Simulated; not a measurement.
## STM study: Ta(110) (Im-3m bulk, 4 atomic planes (those closer than 0.6 Å count as one), 7 Å) with one Ti in place of Ta in a 2 × 2 cell

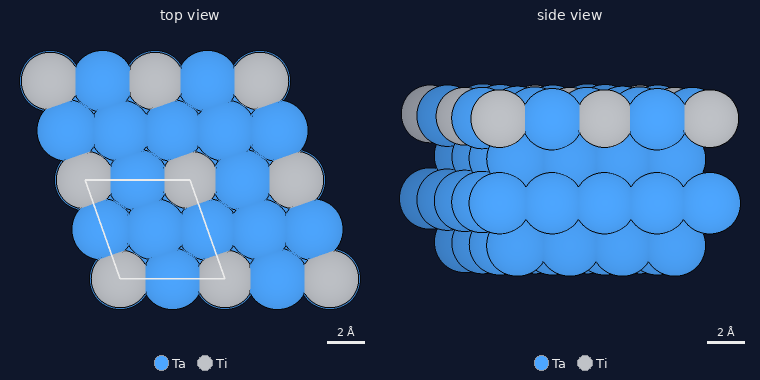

The relaxed structure from above and from the side.

Method: DFT PBE, scalar-relativistic, plane waves, PAW. Cutoff 420 eV, 11 × 11 k-points, Gaussian smearing 0.1 eV, dipole correction. The slab is a cut without reconstruction beyond its cell, at the source's lattice constants, with its lower half held fixed and the rest relaxed. The defects repeat every 5.7 Å and interact, so states at the Fermi level and the work function belong to this dense array. No spin polarisation (the relaxation was started with spin and lost its moment; a magnetic state may still lie lower). Spin–orbit coupling is left out; with Ta it can shift levels and gaps. The run warns that the functional's potential is rough in the thin density of the vacuum, where the tip is; weak contrasts and barriers may feel it. On this mesh the free atoms still feel up to 0.14 eV/Å.

Images follow the Tersoff–Hamann model: the current is the local density of the sample's states between the Fermi level and the bias, at the tip's centre. Bias windows are sharp sums over the levels of the k mesh.

Input

```yaml
crystal:
  lattice:
    - [5.72020172, 0.0, 0.0]
    - [-1.9067339, 5.3930579, 0.0]
    - [0.0, 0.0, 24.0057875233]
  atoms:
    - { symbol: Ta, position: [0.2499999999, 0.2500000001, 0.3540812811] }
    - { symbol: Ta, position: [0.25, 0.7500000002, 0.3540812811] }
    - { symbol: Ta, position: [0.7499999998, 0.25, 0.3540812811] }
    - { symbol: Ta, position: [0.7499999998, 0.7500000002, 0.3540812811] }
    - { symbol: Ta, position: [0.0, 0.0, 0.451360427] }
    - { symbol: Ta, position: [1.0e-10, 0.5000000002, 0.451360427] }
    - { symbol: Ta, position: [0.4999999998, -1.0e-10, 0.451360427] }
    - { symbol: Ta, position: [0.4999999999, 0.5000000001, 0.451360427] }
    - { symbol: Ta, position: [0.2513313436, 0.2513313437, 0.5501984818] }
    - { symbol: Ta, position: [0.2489997316, 0.7510002686, 0.5495623365] }
    - { symbol: Ta, position: [0.7510002682, 0.2489997316, 0.5495623365] }
    - { symbol: Ta, position: [0.7486686562, 0.7486686565, 0.5501984818] }
    - { symbol: Ti, position: [0.0, 0.0, 0.6433233604] }
    - { symbol: Ta, position: [1.0e-10, 0.5000000002, 0.6419129519] }
    - { symbol: Ta, position: [0.4999999998, -1.0e-10, 0.6419129519] }
    - { symbol: Ta, position: [0.4999999999, 0.5000000001, 0.6430313591] }
basis:
  ecutwfc: 420.0
  fft_grid_basis: typed
kpoints:
  mp_grid: { grid: [11, 11, 1] }
hamiltonian:
  xc: pbe
  pseudopotentials: { kind: paw }
scf:
  occupations: { method: gaussian, width: 0.1 }
output:
  forces: true
  eigenvalues: true
  band_densities:
    - { e_range: [-2.0, -1.0] }
    - { e_range: [-1.0, -0.5] }
    - { e_range: [-0.5, -0.25] }
    - { e_range: [-0.25, 0.0] }
    - { e_range: [0.0, 0.25] }
    - { e_range: [0.25, 0.5] }
    - { e_range: [0.5, 1.0] }
    - { e_range: [1.0, 1.5] }
  band_residual_tolerance: 1.0e-05
  write_potential: true
  elf: true
  write_density: true
  volumetric_format: npy
efield:
  axis: 3
  dipole_correction: true
  ramp_width: 0.04
checkpoint:
  read: start.run
  write: ck
  compress: false
  write_wavefunctions: false
  write_every: 100000
```

Command:

```sh
dft run input.yaml --threads 4 --pin off --max-ram 8847MiB --backend cpu --events-out ev --progress --plain --runs-dir out
```

Cost without the relaxation before it: 4.5 min on 4 threads of Arm Neoverse V2, on a shared host, peak memory 4.1 GiB.

Part 1: Approach curves

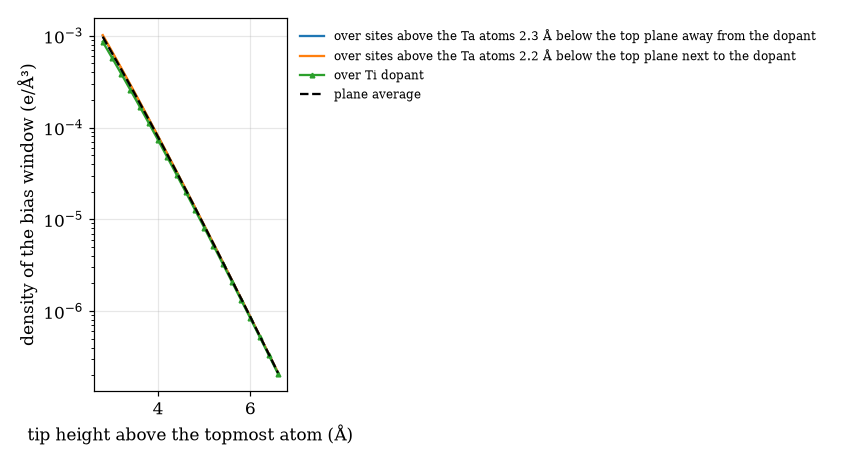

Approach curves over this surface at a sample bias of −0.25 V.

Question: How fast does the current decay, and what apparent barrier height does that imply?

Answer: Near 4 Å the plane average falls as exp(−2.17 z/Å), a factor of 8.8 per ångström, which gives an apparent barrier of 4.5 eV (0.952 eV Å² times the slope squared). The vacuum level lies 4.67 eV above zero bias. The curve is still bending at 4 Å, since the potential hasn't yet risen to the vacuum level: further out the slope reaches 2.33 per Å, an apparent barrier of 5.2 eV. That far value is above 4.67 eV.

Part 2: States by depth

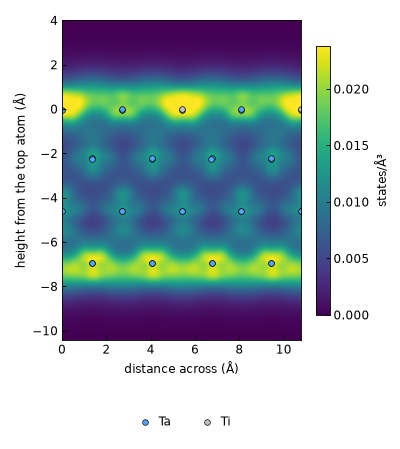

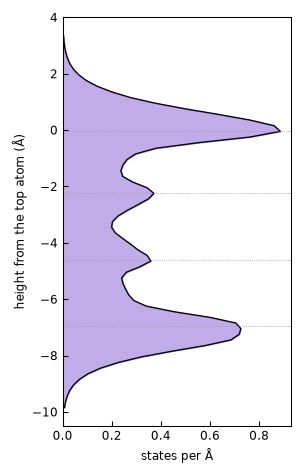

Density of all states between +0.25 and +0.50 eV (zero: the Fermi level) of this surface: side view, averaged along the second cell vector, and the full density summed over planes, the part near the nuclei included (dotted lines mark the atomic planes).

The first picture shows the smooth PAW orbitals' density alone, which lacks about 10 % of these states' charge, near the nuclei; the shares below count all of it.

Question: Where in the slab do these states sit?

Answer: The window holds 4.1 states per cell. Shares by plane (space cut midway between planes), top to bottom: Ta3Ti 35 %, Ta (4 atoms) 15 %, Ta (4 atoms) 16 %, Ta (4 atoms) 34 %; the outer planes' shares include the vacuum, and density in a gap between layers is shared out between the planes on either side. The outer planes of both faces hold more than their share.

Part 3: Bias series

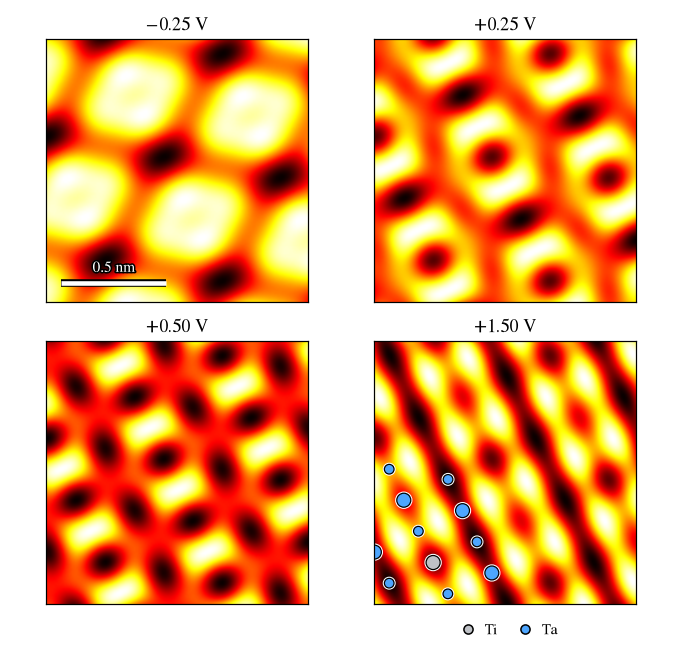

Constant-height images of this surface at 4 sample biases, each on its own colour scale; the last has the atoms seen from above drawn over one corner (deeper ones smaller).

Question: How do the images change with bias?

Answer:
```csv
bias,height (Å),bright/dark,brightest over
−0.25 V,3.5,1.2,points just beside the top Ta atoms and bridge points between Ta atoms
+0.25 V,3.5,1.2,sites above the Ta atoms 2.2 Å below the top plane next to the dopant
+0.50 V,3.5,1.2,sites above the Ta atoms 2.2 Å below the top plane next to the dopant
+1.50 V,3.5,1.1,bridge points between Ta atoms
```

The slab has states at the Fermi level, so this model gives a current down to small biases. Its work function (top face) is 4.67 eV.

The weakest contrasts here depend on the k mesh and on the tip.
